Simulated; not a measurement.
Field-gradient calculation of LaPb3

System: LaPb3 (R-3m, 4 atoms in the cell).
Method: DFT, PBEsol, PAW with the program's default frozen-core files, scalar-relativistic, no spin polarisation.

The structure derives from an entry of the Crystallography Open Database. It belongs to a series of runs on one base structure; here: equal xy, yz and zx shear strains of +2 %, PAW files. Figures and captions count atoms from 1; the log counts them from 0 in places.

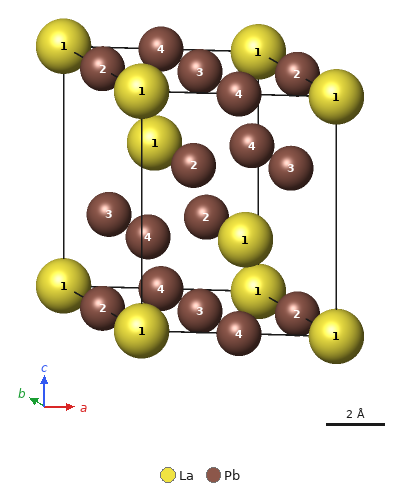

**Figure 1.** The structure as given in the input (spheres-only view of the cell 3 times as large as that of the calculation, set on its symmetry axes, seen slightly off an axis; atoms are numbered from 1 in the order of the input). An atom can appear more than once, as a periodic image.

Input file
```yaml
crystal:
  lattice:
    - [4.906, 0.04906, 0.04906]
    - [0.04906, 4.906, 0.04906]
    - [0.04906, 0.04906, 4.906]
  atoms:
    - { symbol: La, position: [0.0, 0.0, 0.0] }
    - { symbol: Pb, position: [0.0, 0.5, 0.5] }
    - { symbol: Pb, position: [0.5, 0.0, 0.5] }
    - { symbol: Pb, position: [0.5, 0.5, 0.0] }
kpoints:
  mp_grid: { grid: [7, 7, 7] }
scf:
  occupations: { method: fermi_dirac, width: 0.05 }
hamiltonian:
  xc: pbesol
  pseudopotentials: { kind: paw }
output:
  forces: true
  stress: true
  eigenvalues: true
  efg: { contact_densities: true }
  write_density: true
  write_potential: true
  elf: true
  volumetric_format: npy
```

Run on 1 thread of Arm Neoverse V2, 112 GiB of memory available, shared host.

Launch command:
```bash
dft run input.yaml --threads 1 --pin off --max-ram 4096MiB --backend cpu --events-out ev --progress --plain --runs-dir out
```

Log
```
La, Pb: output.efg is read without spin–orbit coupling, which moves field gradients at and beside such atoms by some per cent and up to a factor of two; PAW files take it under magnetization.noncollinear and magnetization.spin_orbit
Engine: dft, aarch64-unknown-linux-gnu
Pseudopotentials: kind: paw
Pseudopotential: La, paw, valence charge 11, recommended cutoff 420 eV (normal), La.paw
Pseudopotential: Pb, paw, valence charge 14, recommended cutoff 420 eV (normal), Pb.paw
Functional definition: PBEsol
  exchange = pbesol_x
  correlation = pbesol_c
Crystal: 4 atoms, lattice volume = 118.047 Å³
Basis set: ecut = 420 eV, 2313 PW (Γ), exchange–correlation on 72×72×72 points (8 copies of the dense FFT grid, shifted against one another)
Bands: 32, of which v1, the nominal top of the filled ones, is band 27 counted from 1 (26 counted from 0)
Symmetry: 12 space group operations
Space group: R-3m (ITA 166), of the structure as read, at distance tolerance 4.9e-5 Å
k-points: 44 of 343
Non-local potential: La, projectors of the file, l = 0: 3, l = 1: 2, l = 2: 2, l = 3: 3
Non-local potential: Pb, projectors of the file, l = 0: 2, l = 1: 2, l = 2: 2, l = 3: 2
PAW form: soft (Blöchl's): semilocal exchange-correlation on the pseudo side does not see the compensation charge
PAW frozen core: La, regenerated for the run's functional, and the local potential with it (the file was generated under x = pbe(κ = 0.804, μ = 0.2195149727645171), c = pbe(β = 0.06672455060314922))
PAW frozen core: Pb, regenerated for the run's functional, and the local potential with it (the file was generated under x = pbe(κ = 0.804, μ = 0.2195149727645171), c = pbe(β = 0.06672455060314922))
PAW one-centre angular grid: La, 590 points (default); XC on 64 Gauss nodes
PAW one-centre angular grid: Pb, 590 points (default); XC on 64 Gauss nodes
Initial density: superposition of atomic densities (neutral atoms: chi_scale 0, normalization atom), corrected by the library's trained network
Initial wavefunctions: pseudopotential atomic-orbital guess
Functional: x = pbesol(κ = 0.804, μ = 0.12345679012345678), c = pbesol(β = 0.046)
SCF iter   1: F=—  HF=-41428.067287 eV  |F-HF|=—  |Δ(HF+E_count)|=         —  Δρ=3.74e-3  dr2=4.32e-2  ethr=1.77e-3  ⟨swp⟩=6.0  Hψ=5923  notcnv=0
preconditioner: auto → Kerker (q_TF=auto, 2.387 Å⁻¹)  [metal: Δε(μ)=0.091 eV  Ē_g=14.569 eV  σ=0.050 eV  W_gap=0.43  n_scr=26 (ndim 8)  ℏωp=24.4 eV  f_vac=0.000  D(μ)=1.39/eV (n_scr^D=6)]
SCF iter   2: F=—  HF=-41428.062638 eV  |F-HF|=—  |Δ(HF+E_count)|=   4.65e-3  Δρ=1.90e-3  dr2=1.22e-2  ethr=8.15e-5  ⟨swp⟩=3.0  Hψ=2301  notcnv=0  defer=4
SCF iter   3: F=—  HF=-41428.059787 eV  |F-HF|=—  |Δ(HF+E_count)|=   2.85e-3  Δρ=4.86e-4  dr2=9.85e-4  ethr=2.29e-5  ⟨swp⟩=2.5  Hψ=2277  notcnv=0  defer=4
SCF iter   4: F=—  HF=-41428.059534 eV  |F-HF|=—  |Δ(HF+E_count)|=   2.53e-4  Δρ=1.38e-4  dr2=5.48e-5  ethr=1.86e-6  ⟨swp⟩=2.3  Hψ=2230  notcnv=0  defer=4
SCF iter   5: F=—  HF=-41428.059535 eV  |F-HF|=—  |Δ(HF+E_count)|=   1.05e-6  Δρ=4.96e-5  dr2=5.50e-6  ethr=1.03e-7  ⟨swp⟩=2.0  Hψ=1989  notcnv=0  defer=4
SCF iter   6: F=—  HF=-41428.059535 eV  |F-HF|=—  |Δ(HF+E_count)|=   4.34e-7  Δρ=1.45e-5  dr2=3.16e-7  ethr=1.04e-8  ⟨swp⟩=2.1  Hψ=1904  notcnv=0  defer=4
SCF iter   7: F=-41428.059534 eV  HF=-41428.059534 eV  |F-HF|=5.52e-9  |Δ(HF+E_count)|=   4.19e-8  Δρ=4.90e-6  dr2=1.93e-8  ethr=1.89e-10  ⟨swp⟩=13.3  Hψ=10957  notcnv=0
SCF 1 converged in 7 iterations: F = -41428.059534 eV  dr2 = 1.93e-8
  greatest PAW one-centre occupation: 0.978 electrons in one spin orbital (limit 2), on the Pb atom at site 1 (counted from 0), in its partial waves of l = 2
SCF converged after 7 iterations
Free energy (F): -41428.059534 eV
Harris-Foulkes:  -41428.059534 eV  (|F-HF|=5.52e-9)
Internal energy: -41428.046287 eV  (E = F + TS)
E sigma→0 (E₀):  -41428.052911 eV
Entropy (-TS):   -0.013247 eV (-3.312 meV/atom)
Fermi energy:    12.000697 eV
--- Per-component energies (eV) ---
  E_band       = -101.402480
  E_kinetic    = 1064.207860
  E_local      = -3310.794413  (includes V_loc(G=0)·N_el)
  E_nonlocal   = 1152.893924
  E_hartree    = 1309.508926
  E_xc         = -795.466960
  E_vxc        = -546.085759  (∫ρ·V_xc dr)
  E_paw        = -36101.428492  (= ΣΔE_a)
  E_vpaw       = -1080.637199  (= ΣTr[D̂ρ^β])
  E_aug_tail   = 0.000140  (compensation charges beyond the density's cutoff)
  E_ewald      = -4747.323133
  E_core_change = 0.355859  (= ΣΔE_core)
  E_smearing   = -0.013247  (= −TS)
  E_closure    = 0.000000  (closes the sum)
  Σ components = -41428.059534   (vs F -41428.059534, Δ=0.00e0)
--- Forces (eV/Å), atoms counted from 1 ---
  atom   1  La    -0.00000000    -0.00000000    -0.00000000
  atom   2  Pb     0.00000000     0.00000000     0.00000000
  atom   3  Pb     0.00000000     0.00000000     0.00000000
  atom   4  Pb     0.00000000     0.00000000     0.00000000
  max |Σ_I F_I| component: 1.71e-28 eV/Å
--- Stress (GPa, compression-positive) ---
       -0.762319      -0.672668      -0.672668
       -0.672668      -0.762319      -0.672668
       -0.672668      -0.672668      -0.762319
  P = ⅓ Tr σ = -0.7623 GPa (-7.623 kbar)
--- PAW observables at the nuclei: V_zz in 10²¹ V/m², potentials from the cell's mean, atoms counted from 1 ---
  atom   1  La V_zz =    +2.026705   η = 0.0000   by run symmetry: allowed
            electrostatic potential = -9878.591274 V   contact ρ = 2244015.832764 e/Å³
  atom   2  Pb V_zz =   +35.014873   η = 0.1848   by run symmetry: allowed
            electrostatic potential = -17483.185169 V   contact ρ = 16511566.848171 e/Å³
  atom   3  Pb V_zz =   +35.014873   η = 0.1848   by run symmetry: allowed
            electrostatic potential = -17483.185169 V   contact ρ = 16511566.848171 e/Å³
  atom   4  Pb V_zz =   +35.014873   η = 0.1848   by run symmetry: allowed
            electrostatic potential = -17483.185169 V   contact ρ = 16511566.848171 e/Å³
--- Band table (eV; the first three rows and the last of 44) ---
  k-point 0: bands = ["-20.9827", "-5.0224", "-5.0083", "-5.0083", "-4.9927", "-4.8491", "-4.8491", "-4.7767", "-4.7569", "-4.7569", "-4.7264", "-4.7264", "-4.7198", "-4.7024", "-4.7024", "-4.5750", "-4.5543", "-4.5543", "-4.5459", "0.8524", "5.1345", "5.1345", "9.4748", "9.6835", "9.6835", "12.7210", "12.7210", "12.8472", "13.4552", "13.4552", "13.6731", "13.6915"]
  k-point 1: bands = ["-20.9821", "-5.0338", "-5.0155", "-5.0115", "-5.0080", "-4.8770", "-4.8765", "-4.8650", "-4.8351", "-4.7685", "-4.7473", "-4.7021", "-4.6421", "-4.6073", "-4.6025", "-4.5827", "-4.5579", "-4.5546", "-4.5490", "1.0057", "4.7872", "5.1815", "9.5523", "9.6954", "9.9026", "11.9079", "12.3949", "12.4935", "13.5263", "13.6692", "13.6925", "13.7238"]
  k-point 2: bands = ["-20.9806", "-5.1209", "-5.0729", "-5.0697", "-4.9998", "-4.8846", "-4.8733", "-4.8718", "-4.8005", "-4.7778", "-4.7624", "-4.7019", "-4.6437", "-4.6426", "-4.6088", "-4.5886", "-4.5530", "-4.4426", "-4.4397", "1.4383", "3.9927", "5.2961", "9.5727", "9.6919", "10.5934", "10.9103", "12.0798", "12.1663", "13.5403", "13.6604", "13.7369", "13.7376"]
  k-point 43: bands = ["-20.9755", "-5.0210", "-4.9263", "-4.9072", "-4.8962", "-4.8833", "-4.8755", "-4.8624", "-4.8559", "-4.8404", "-4.7904", "-4.7445", "-4.7285", "-4.6698", "-4.6603", "-4.6135", "-4.5828", "-4.5807", "-4.5604", "3.4217", "3.5771", "3.7648", "7.9113", "9.3066", "9.3946", "9.5315", "13.5019", "13.5350", "13.5401", "13.6564", "13.6586", "13.6658"]
```

File v_z.tsv
```
# z_ang	v_es[eV]	v_tot[eV]
# format = dft-planar-average/11
# xc	pbesol
# density_cutoff_ev	1680
# datasets	La=:simpson_from_first_knot:soft:shift=-1232590	Pb=:simpson_from_first_knot:soft:shift=-1150160
# lattice	4.906000000	0.049060000	0.049060000
# lattice	0.049060000	4.906000000	0.049060000
# lattice	0.049060000	0.049060000	4.906000000
# sites	4
# site	57	0.000000000	0.000000000	0.000000000
# site	82	0.049060000	2.477530000	2.477530000
# site	82	2.477530000	0.049060000	2.477530000
# site	82	2.477530000	2.477530000	0.049060000
0.000000	7.604780e-1	-1.123366e1
0.136291	8.355250e-1	-1.108078e1
0.272583	1.179556e0	-1.050607e1
0.408874	2.020033e0	-9.286339e0
0.545166	3.497152e0	-7.308884e0
0.681457	5.540640e0	-4.704889e0
0.817748	7.796096e0	-1.912125e0
0.954040	9.715635e0	4.543811e-1
1.090331	1.088056e1	1.935691e0
1.226623	1.134577e1	2.540327e0
1.362914	1.126474e1	2.389727e0
1.499205	1.035211e1	1.202513e0
1.635497	8.571997e0	-1.016698e0
1.771788	6.473262e0	-3.679807e0
1.908080	4.647643e0	-6.146874e0
2.044371	3.367309e0	-8.049754e0
2.180662	2.614325e0	-9.304662e0
2.316954	2.254150e0	-9.980287e0
2.453245	2.151837e0	-1.018824e1
2.589537	2.254150e0	-9.980287e0
2.725828	2.614325e0	-9.304662e0
2.862120	3.367309e0	-8.049754e0
2.998411	4.647643e0	-6.146874e0
3.134702	6.473262e0	-3.679807e0
3.270994	8.571997e0	-1.016698e0
3.407285	1.035211e1	1.202513e0
3.543577	1.126474e1	2.389727e0
3.679868	1.134577e1	2.540327e0
3.816159	1.088056e1	1.935691e0
3.952451	9.715635e0	4.543811e-1
4.088742	7.796096e0	-1.912125e0
4.225034	5.540640e0	-4.704889e0
4.361325	3.497152e0	-7.308884e0
4.497616	2.020033e0	-9.286339e0
4.633908	1.179556e0	-1.050607e1
4.770199	8.355250e-1	-1.108078e1
```

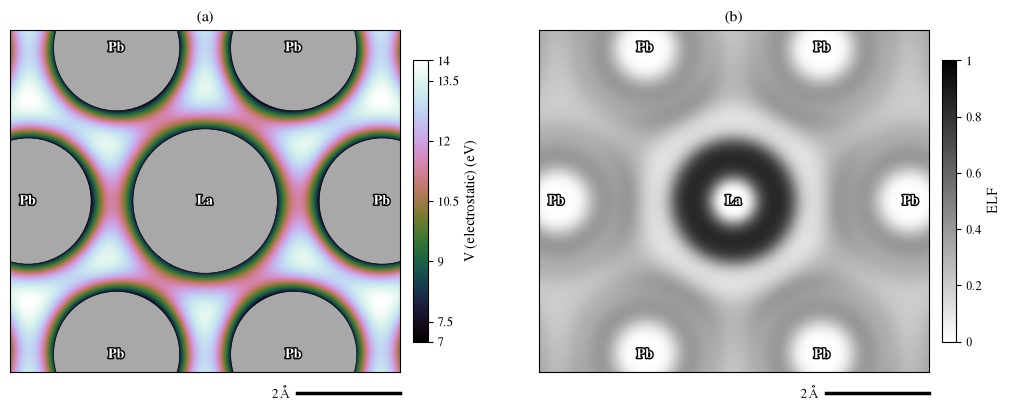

**Figure 2.** (a) electrostatic potential (local pseudopotential plus Hartree) felt by an electron; (b) electron localisation function on the (001) plane of the conventional cell. Grey discs, where drawn, cover atomic cores. Pb–Pb (3.43 Å): the ELF is about 0.25 at the midpoint; no localised pair between them. The strong features right at La lie inside the PAW spheres (semicore, d or f shells) and say nothing about bonding. Outside the cores the potential energy rises away from the atoms and is highest about 2.0 Å from the nearest atoms; outside the discs it spans about 6 eV, and its zero is arbitrary. Core electrons are frozen (PAW), so the fields are smoothed inside the atomic spheres.

Results in brief

```csv
quantity,value
outcome,converged
space group (tolerance 0.01 Å),R-3m (166)
electrons treated,53
free energy,−41428.0595 eV
Fermi energy,12.001 eV
pressure,−0.76 GPa
field gradient V_zz (10²¹ V/m²),"La 2.03, Pb 35.01, Pb 35.01, Pb 35.01"
largest force (length of the vector),under 0.001 eV/Å
wall time,16 s
peak memory,0.54 GiB
```

Remarks

The program warns: the field gradients leave out spin–orbit coupling. Spin–orbit coupling is left out, which matters for Pb.
